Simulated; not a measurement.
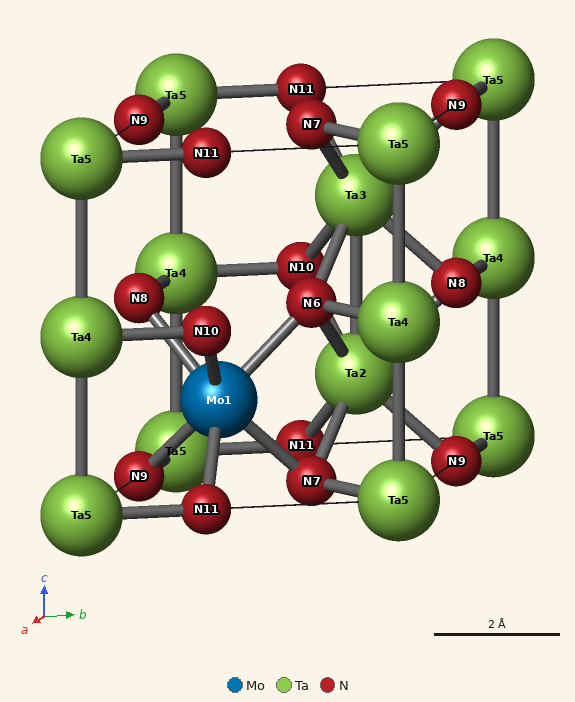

**Figure 1.** The input geometry (ball-and-stick view of the cell of the calculation, seen slightly off an axis; atoms are numbered from 1 in the order of the input). An atom can appear more than once, as a periodic image.

## Ta$_{4}$MoN$_{6}$: geometry relaxation (part 1 of 2)

Ta$_{4}$MoN$_{6}$ (defect cell, 11 atoms in the cell), computed with DFT PBE, scalar-relativistic, plane waves, PAW, no spin polarisation.

The structure derives from an entry of the Crystallography Open Database. It belongs to a series of runs on one base structure; here: Mo on a Ta site beside a Ta vacancy, charge +0, atoms relaxed. Figures and captions count atoms from 1; the log counts them from 0 in places.

Input file
```yaml
crystal:
  lattice:
    - [-2.6129454175, -4.5257542204, 0.0]
    - [-2.6129454174, 4.5257542204, 0.0]
    - [0.0, 0.0, -5.8452939249]
  atoms:
    - { symbol: Mo, position: [0.6666666667, 0.3333333333, 0.25] }
    - { symbol: Ta, position: [0.3333333333, 0.6666666667, 0.25] }
    - { symbol: Ta, position: [0.3333333333, 0.6666666667, 0.75] }
    - { symbol: Ta, position: [1.0, 0.0, 0.5] }
    - { symbol: Ta, position: [1.0, 0.0, 0.0] }
    - { symbol: "N", position: [0.6075052365, 0.6075052365, 0.5] }
    - { symbol: "N", position: [0.6075052365, 0.6075052365, 0.0] }
    - { symbol: "N", position: [0.3924947635, 0.0, 0.5] }
    - { symbol: "N", position: [0.3924947635, 0.0, 0.0] }
    - { symbol: "N", position: [0.0, 0.3924947635, 0.5] }
    - { symbol: "N", position: [0.0, 0.3924947635, 0.0] }
basis:
  ecutwfc: 420
  xc_grid: 2
kpoints:
  mp_grid: { grid: [5, 5, 4], shift: [0.0, 0.0, 0.5] }
hamiltonian:
  xc: pbe
scf:
  occupations: { method: gaussian, width: 0.1 }
output:
  forces: true
  stress: false
  eigenvalues: true
relax:
  adjacent_minimum: "off"
  f_tol: 0.02
  max_steps: 60
```

Run on 4 threads of Intel Xeon (Sapphire Rapids), 192 GiB of memory available, shared host.

Launched with:
```bash
dft run input.yaml --threads 4 --pin off --max-ram 10240MiB --backend cpu --events-out ev --progress --plain --runs-dir out
```

Output
```
Engine: dft, x86_64-unknown-linux-gnu
Pseudopotentials: kind: paw
Pseudopotential: Mo, paw, valence charge 14, recommended cutoff 420 eV (normal), Mo.paw
Pseudopotential: Ta, paw, valence charge 13, recommended cutoff 420 eV (normal), Ta.paw
Pseudopotential: N, paw, valence charge 5, recommended cutoff 420 eV (normal), N.paw
Functional definition: PBE
  parameter kappa = 0.804
  parameter beta = 0.06672455060314922
  exchange = pbe_x(kappa = kappa, mu = beta*pi^2/3)
  correlation = pbe_c(beta = beta)
Crystal: 11 atoms, lattice volume = 138.248 Å³
Basis set: ecut = 420 eV, 2629 PW (Γ), exchange–correlation on 72×72×80 points (8 copies of the dense FFT grid, shifted against one another)
Bands: 59, of which v1, the nominal top of the filled ones, is band 48 counted from 1 (47 counted from 0)
Symmetry: 6 space group operations
Space group: P-6 (ITA 174), of the structure as read, at distance tolerance 5.2e-5 Å
k-points: 10 of 100 (time reversal used)
Non-local potential: Mo, projectors of the file, l = 0: 3, l = 1: 2, l = 2: 2, l = 3: 1
Non-local potential: Ta, projectors of the file, l = 0: 3, l = 1: 2, l = 2: 2, l = 3: 1
Non-local potential: N, projectors of the file, l = 0: 2, l = 1: 2, l = 2: 1
PAW form: soft (Blöchl's): semilocal exchange-correlation on the pseudo side does not see the compensation charge
PAW one-centre angular grid: Mo, 590 points (default); XC on 64 Gauss nodes
PAW one-centre angular grid: Ta, 590 points (default); XC on 64 Gauss nodes
PAW one-centre angular grid: N, 110 points (default); XC on 64 Gauss nodes
Initial density: superposition of atomic densities (neutral atoms: chi_scale 0, normalization atom), corrected by the library's trained network
Initial wavefunctions: pseudopotential atomic-orbital guess
Functional: x = pbe(κ = 0.804, μ = 0.2195149727645171), c = pbe(β = 0.06672455060314922)
SCF iter   1: F=—  HF=-46996.538976 eV  |F-HF|=—  |Δ(HF+E_count)|=         —  Δρ=1.24e-2  dr2=3.89e-1  ethr=1.77e-3  ⟨swp⟩=6.1  Hψ=2363  notcnv=0
preconditioner: auto → LDOS  [metal: Δε(μ)=0.073 eV  Ē_g=8.339 eV  σ=0.100 eV  W_gap=0.40  n_scr=40 (ndim 8)  ℏωp=23.6 eV  f_vac=0.015  D(μ)=4.21/eV (n_scr^D=22)  β→1.0]
SCF iter   2: F=—  HF=-46996.516464 eV  |F-HF|=—  |Δ(HF+E_count)|=   2.25e-2  Δρ=7.95e-3  dr2=1.49e-1  ethr=4.05e-4  ⟨swp⟩=2.0  Hψ=954  notcnv=0  defer=47
SCF iter   3: F=—  HF=-46996.494189 eV  |F-HF|=—  |Δ(HF+E_count)|=   2.23e-2  Δρ=2.57e-3  dr2=1.93e-2  ethr=1.55e-4  ⟨swp⟩=2.0  Hψ=825  notcnv=0  defer=47
SCF iter   4: F=—  HF=-46996.492374 eV  |F-HF|=—  |Δ(HF+E_count)|=   1.81e-3  Δρ=8.40e-4  dr2=1.79e-3  ethr=2.01e-5  ⟨swp⟩=1.8  Hψ=566  notcnv=0  defer=47
SCF iter   5: F=—  HF=-46996.492248 eV  |F-HF|=—  |Δ(HF+E_count)|=   1.26e-4  Δρ=2.77e-4  dr2=2.21e-4  ethr=1.86e-6  ⟨swp⟩=2.4  Hψ=764  notcnv=0  defer=44
SCF iter   6: F=—  HF=-46996.492236 eV  |F-HF|=—  |Δ(HF+E_count)|=   1.20e-5  Δρ=7.51e-5  dr2=1.66e-5  ethr=2.30e-7  ⟨swp⟩=2.0  Hψ=695  notcnv=0  defer=44
SCF iter   7: F=-46996.492235 eV  HF=-46996.492235 eV  |F-HF|=4.78e-7  |Δ(HF+E_count)|=   6.49e-7  Δρ=2.21e-5  dr2=7.83e-7  ethr=1.04e-8  ⟨swp⟩=12.5  Hψ=2610  notcnv=0
SCF 1 converged in 7 iterations: F = -46996.492235 eV  dr2 = 7.83e-7
  greatest PAW one-centre occupation: 1.000 electrons in one spin orbital (limit 2), on the Ta atom at site 4 (counted from 0), in its partial waves of l = 0
relax step   1: F+E_penalty+E_count = -46996.49223476 eV  Δ(F+E_penalty+E_count) = +0.000e0 eV  max|allowed force component| = 1.171e0 eV/Å  Δτ_max = 0.0000 Å  (7 SCF iters, dr2 threshold 1.00e-5 eV, accepted)
Initial density: handed on by an earlier stage of this run
Initial wavefunctions: those handed on with the density
iter 1 solved again at ethr=2.42e-3 eV; its pass at ethr=3.10e-3 eV (dr2=2.32e0 eV) is discarded
SCF iter   1: F=—  HF=-46996.876308 eV  |F-HF|=—  |Δ(HF+E_count)|=         —  Δρ=2.62e-2  dr2=2.38e0  ethr=2.42e-3  ⟨swp⟩=1.0  Hψ=2320  notcnv=0  defer=37
preconditioner: auto → LDOS  [metal: Δε(μ)=0.065 eV  Ē_g=8.544 eV  σ=0.100 eV  W_gap=0.34  n_scr=40 (ndim 8)  ℏωp=23.6 eV  f_vac=0.028  D(μ)=3.41/eV (n_scr^D=20)  β→1.0]
SCF iter   2: F=—  HF=-46996.751777 eV  |F-HF|=—  |Δ(HF+E_count)|=   1.25e-1  Δρ=1.73e-2  dr2=1.38e0  ethr=2.42e-3  ⟨swp⟩=3.7  Hψ=1078  notcnv=0  defer=37
SCF iter   3: F=—  HF=-46996.452727 eV  |F-HF|=—  |Δ(HF+E_count)|=   2.99e-1  Δρ=2.97e-3  dr2=2.29e-2  ethr=1.43e-3  ⟨swp⟩=3.0  Hψ=1104  notcnv=0  defer=49
SCF iter   4: F=—  HF=-46996.451579 eV  |F-HF|=—  |Δ(HF+E_count)|=   1.15e-3  Δρ=8.51e-4  dr2=1.84e-3  ethr=2.38e-5  ⟨swp⟩=2.0  Hψ=875  notcnv=0  defer=49
SCF iter   5: F=—  HF=-46996.451468 eV  |F-HF|=—  |Δ(HF+E_count)|=   1.10e-4  Δρ=3.06e-4  dr2=2.31e-4  ethr=1.91e-6  ⟨swp⟩=2.0  Hψ=794  notcnv=0  defer=49
SCF iter   6: F=—  HF=-46996.451457 eV  |F-HF|=—  |Δ(HF+E_count)|=   1.10e-5  Δρ=1.30e-4  dr2=2.27e-5  ethr=8.93e-8  ⟨swp⟩=12.9  Hψ=3179  notcnv=0
SCF iter   7: F=-46996.451456 eV  HF=-46996.451459 eV  |F-HF|=3.40e-6  |Δ(HF+E_count)|=   2.33e-6  Δρ=4.94e-5  dr2=4.32e-6  ethr=2.37e-8  ⟨swp⟩=6.0  Hψ=2146  notcnv=0
SCF 2 converged in 7 iterations: F = -46996.451456 eV  dr2 = 4.32e-6
relax step   2: F+E_penalty+E_count = -46996.45145605 eV  Δ(F+E_penalty+E_count) = +4.078e-2 eV  max|allowed force component| = 3.132e0 eV/Å  Δτ_max = 0.1952 Å  (7 SCF iters, dr2 threshold 8.57e-5 eV, rejected (line search))
iter 1 solved again at ethr=6.16e-4 eV; its pass at ethr=3.10e-3 eV (dr2=5.91e-1 eV) is discarded
SCF iter   1: F=—  HF=-46996.981644 eV  |F-HF|=—  |Δ(HF+E_count)|=         —  Δρ=1.34e-2  dr2=5.91e-1  ethr=6.16e-4  ⟨swp⟩=1.0  Hψ=1860  notcnv=0  defer=41
preconditioner: auto → LDOS  [metal: Δε(μ)=0.086 eV  Ē_g=8.462 eV  σ=0.100 eV  W_gap=0.45  n_scr=40 (ndim 8)  ℏωp=23.6 eV  f_vac=0.021  D(μ)=3.72/eV (n_scr^D=22)  β→1.0]
SCF iter   2: F=—  HF=-46997.007822 eV  |F-HF|=—  |Δ(HF+E_count)|=   2.62e-2  Δρ=1.21e-2  dr2=6.24e-1  ethr=6.15e-4  ⟨swp⟩=3.0  Hψ=1063  notcnv=0  defer=41
SCF iter   3: F=—  HF=-46996.868949 eV  |F-HF|=—  |Δ(HF+E_count)|=   1.39e-1  Δρ=1.91e-3  dr2=3.97e-3  ethr=6.15e-4  ⟨swp⟩=2.8  Hψ=1030  notcnv=0  defer=41
SCF iter   4: F=—  HF=-46996.869702 eV  |F-HF|=—  |Δ(HF+E_count)|=   7.53e-4  Δρ=1.03e-3  dr2=2.29e-3  ethr=4.13e-6  ⟨swp⟩=2.0  Hψ=942  notcnv=0  defer=41
SCF iter   5: F=—  HF=-46996.869447 eV  |F-HF|=—  |Δ(HF+E_count)|=   2.55e-4  Δρ=2.94e-4  dr2=1.52e-4  ethr=2.38e-6  ⟨swp⟩=2.0  Hψ=764  notcnv=0  defer=41
SCF iter   6: F=—  HF=-46996.869453 eV  |F-HF|=—  |Δ(HF+E_count)|=   5.65e-6  Δρ=1.14e-4  dr2=1.52e-5  ethr=1.59e-7  ⟨swp⟩=2.0  Hψ=805  notcnv=0  defer=41
SCF iter   7: F=—  HF=-46996.869478 eV  |F-HF|=—  |Δ(HF+E_count)|=   2.51e-5  Δρ=4.10e-5  dr2=5.86e-6  ethr=1.58e-8  ⟨swp⟩=2.0  Hψ=918  notcnv=0  defer=41
SCF iter   8: F=-46996.869477 eV  HF=-46996.869477 eV  |F-HF|=1.97e-8  |Δ(HF+E_count)|=   3.98e-7  Δρ=9.96e-6  dr2=8.83e-8  ethr=1.04e-10  ⟨swp⟩=13.4  Hψ=3142  notcnv=0
SCF 3 converged in 8 iterations: F = -46996.869477 eV  dr2 = 8.83e-8
relax step   3: F+E_penalty+E_count = -46996.86947727 eV  Δ(F+E_penalty+E_count) = -3.772e-1 eV  max|allowed force component| = 5.955e-1 eV/Å  Δτ_max = 0.0944 Å  (8 SCF iters, accepted)
SCF iter   1: F=—  HF=-46996.903986 eV  |F-HF|=—  |Δ(HF+E_count)|=         —  Δρ=5.62e-3  dr2=6.22e-2  ethr=1.56e-3  ⟨swp⟩=2.6  Hψ=926  notcnv=0  defer=41
preconditioner: auto → LDOS  [metal: Δε(μ)=0.092 eV  Ē_g=8.451 eV  σ=0.100 eV  W_gap=0.48  n_scr=40 (ndim 8)  ℏωp=23.6 eV  f_vac=0.021  D(μ)=3.70/eV (n_scr^D=22)  β→1.0]
SCF iter   2: F=—  HF=-46996.904857 eV  |F-HF|=—  |Δ(HF+E_count)|=   8.72e-4  Δρ=4.26e-3  dr2=6.75e-2  ethr=6.48e-5  ⟨swp⟩=2.0  Hψ=1106  notcnv=0  defer=41
SCF iter   3: F=—  HF=-46996.889977 eV  |F-HF|=—  |Δ(HF+E_count)|=   1.49e-2  Δρ=1.14e-3  dr2=3.59e-3  ethr=6.48e-5  ⟨swp⟩=2.0  Hψ=917  notcnv=0  defer=41
SCF iter   4: F=—  HF=-46996.889372 eV  |F-HF|=—  |Δ(HF+E_count)|=   6.05e-4  Δρ=2.59e-4  dr2=1.25e-4  ethr=3.74e-6  ⟨swp⟩=2.0  Hψ=837  notcnv=0  defer=41
SCF iter   5: F=-46996.889345 eV  HF=-46996.889348 eV  |F-HF|=2.41e-6  |Δ(HF+E_count)|=   2.42e-5  Δρ=5.90e-5  dr2=5.24e-6  ethr=2.31e-8  ⟨swp⟩=11.3  Hψ=3088  notcnv=0
SCF 4 converged in 5 iterations: F = -46996.889345 eV  dr2 = 5.24e-6
relax step   4: F+E_penalty+E_count = -46996.88934539 eV  Δ(F+E_penalty+E_count) = -1.987e-2 eV  max|allowed force component| = 2.849e-1 eV/Å  Δτ_max = 0.0306 Å  (5 SCF iters, dr2 threshold 2.22e-5 eV, accepted)
SCF iter   1: F=—  HF=-46996.902717 eV  |F-HF|=—  |Δ(HF+E_count)|=         —  Δρ=2.07e-3  dr2=1.01e-2  ethr=1.14e-4  ⟨swp⟩=2.0  Hψ=1009  notcnv=0  defer=44
preconditioner: auto → LDOS  [metal: Δε(μ)=0.091 eV  Ē_g=8.448 eV  σ=0.100 eV  W_gap=0.48  n_scr=40 (ndim 8)  ℏωp=23.6 eV  f_vac=0.021  D(μ)=3.60/eV (n_scr^D=22)  β→1.0]
SCF iter   2: F=—  HF=-46996.901747 eV  |F-HF|=—  |Δ(HF+E_count)|=   9.71e-4  Δρ=1.22e-3  dr2=4.07e-3  ethr=1.05e-5  ⟨swp⟩=2.0  Hψ=949  notcnv=0  defer=44
SCF iter   3: F=—  HF=-46996.900949 eV  |F-HF|=—  |Δ(HF+E_count)|=   7.98e-4  Δρ=3.91e-4  dr2=5.23e-4  ethr=4.24e-6  ⟨swp⟩=2.0  Hψ=885  notcnv=0  defer=44
SCF iter   4: F=—  HF=-46996.900881 eV  |F-HF|=—  |Δ(HF+E_count)|=   6.74e-5  Δρ=1.34e-4  dr2=5.98e-5  ethr=5.45e-7  ⟨swp⟩=2.6  Hψ=829  notcnv=0  defer=44
SCF iter   5: F=-46996.900871 eV  HF=-46996.900877 eV  |F-HF|=5.91e-6  |Δ(HF+E_count)|=   4.18e-6  Δρ=6.18e-5  dr2=7.29e-6  ethr=1.94e-8  ⟨swp⟩=12.0  Hψ=2730  notcnv=0
SCF 5 converged in 5 iterations: F = -46996.900871 eV  dr2 = 7.29e-6
relax step   5: F+E_penalty+E_count = -46996.90087126 eV  Δ(F+E_penalty+E_count) = -1.153e-2 eV  max|allowed force component| = 1.752e-2 eV/Å  Δτ_max = 0.0138 Å  (5 SCF iters, dr2 threshold 1.86e-5 eV, accepted)
iter 1 solved again at ethr=7.58e-9 eV; its pass at ethr=3.10e-3 eV (dr2=7.27e-6 eV) is discarded
SCF iter   1: F=—  HF=-46996.900865 eV  |F-HF|=—  |Δ(HF+E_count)|=         —  Δρ=6.18e-5  dr2=7.27e-6  ethr=7.58e-9  ⟨swp⟩=1.0  Hψ=1440  notcnv=0
preconditioner: auto → LDOS  [metal: Δε(μ)=0.092 eV  Ē_g=8.445 eV  σ=0.100 eV  W_gap=0.48  n_scr=40 (ndim 8)  ℏωp=23.6 eV  f_vac=0.021  D(μ)=3.60/eV (n_scr^D=22)  β→1.0]
SCF iter   2: F=—  HF=-46996.900879 eV  |F-HF|=—  |Δ(HF+E_count)|=   1.39e-5  Δρ=7.74e-5  dr2=1.18e-5  ethr=7.57e-9  ⟨swp⟩=2.1  Hψ=903  notcnv=0
SCF iter   3: F=—  HF=-46996.900876 eV  |F-HF|=—  |Δ(HF+E_count)|=   2.30e-6  Δρ=1.03e-5  dr2=2.50e-7  ethr=7.57e-9  ⟨swp⟩=2.0  Hψ=826  notcnv=0
SCF iter   4: F=-46996.900876 eV  HF=-46996.900876 eV  |F-HF|=9.03e-9  |Δ(HF+E_count)|=   7.72e-9  Δρ=2.04e-6  dr2=1.04e-8  ethr=1.04e-10  ⟨swp⟩=5.9  Hψ=2063  notcnv=0
SCF 6 converged in 4 iterations: F = -46996.900876 eV  dr2 = 1.04e-8
relax step   6: F+E_penalty+E_count = -46996.90087619 eV  Δ(F+E_penalty+E_count) = -4.928e-6 eV  max|allowed force component| = 1.767e-2 eV/Å  Δτ_max = 0.0000 Å  (4 SCF iters, accepted)
```

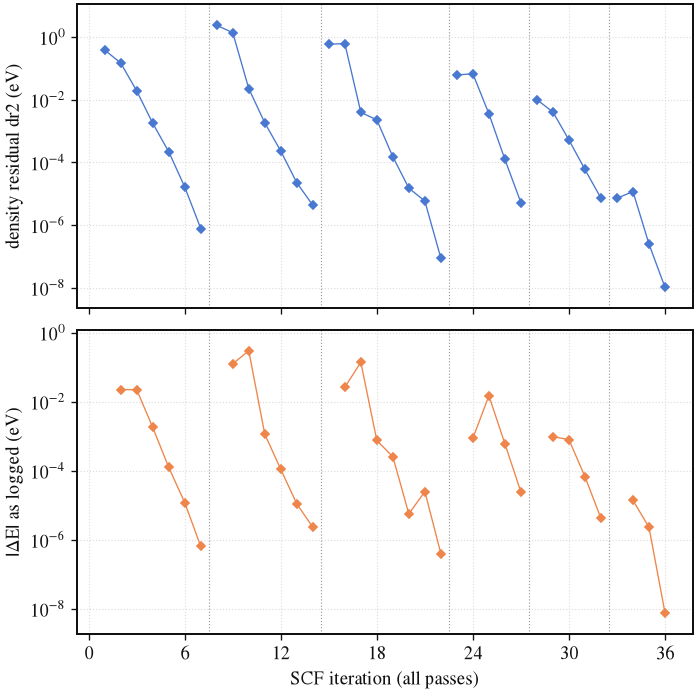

**Figure 2.** Convergence of the self-consistent field: density residual dr2 and size of the energy change against the SCF iteration. The dotted lines part the SCF passes of the relaxation: geometry steps, rejected trials and re-solves on a re-selected basis. The 6 passes take 4 to 8 iterations each, 36 in all.

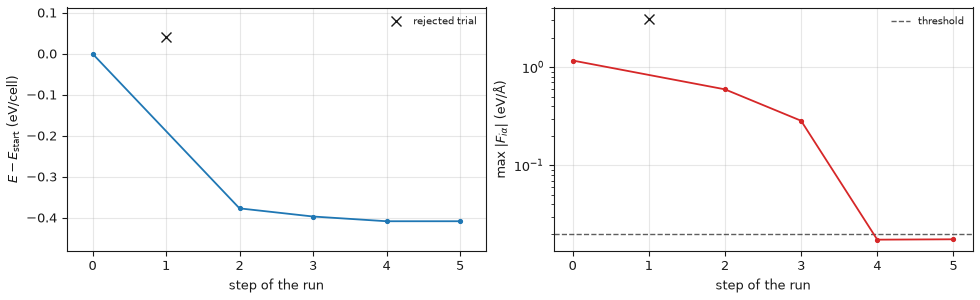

**Figure 3.** Progress of the relaxation, step by step (the first geometry is step 0 here and step 1 in the log).

Cost: the PBE relaxation behind this (11 atoms in its input) took 15 s of wall time on 4 threads of Intel Xeon Platinum 8488C (Sapphire Rapids). The machine was shared, and the program was a development build.
